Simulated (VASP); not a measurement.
# Counting the atoms in a cell of BaMn₂Bi₂

BaMn₂Bi₂ (space group I4/mmm, No. 139), with a = 4.365 Å and c = 14.245 Å. Cell and atoms were relaxed with revPBE with D3(BJ) dispersion in VASP.

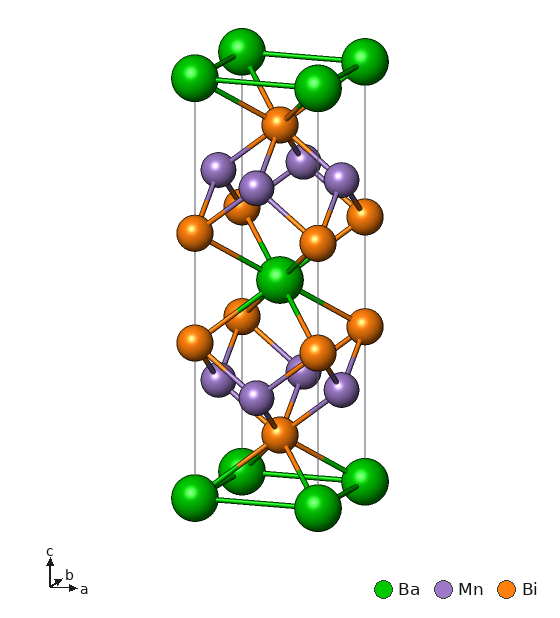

An atom on a face belongs half to this cell, one on an edge a quarter and one at a corner an eighth, since the neighbouring cells share it. That gives:

| element | place | drawn | share of each | atoms |
| --- | --- | --- | --- | --- |
| Ba | at a corner | 8 | 1/8 | 1 |
| Ba | inside | 1 | 1 | 1 |
| Mn | on a face | 8 | 1/2 | 4 |
| Bi | on an edge | 8 | 1/4 | 2 |
| Bi | inside | 2 | 1 | 2 |

So the cell holds 2 Ba, 4 Mn and 4 Bi, which is two formula units of BaMn₂Bi₂.

Its volume is 271.35 Å³ and the atoms in it weigh 1330.33 u, so the density is 1330.33 × 1.6605 / 271.35 = 8.14 g/cm³.

Measured cost: 2.1 min on 8 MPI ranks of Intel Xeon 6975P-C (Granite Rapids), shared host (VASP, cell relaxation, revPBE+D3(BJ), spin-polarised, BaMn2Bi2, 5 atoms, k-mesh 5×5×5, cutoff 520 eV).
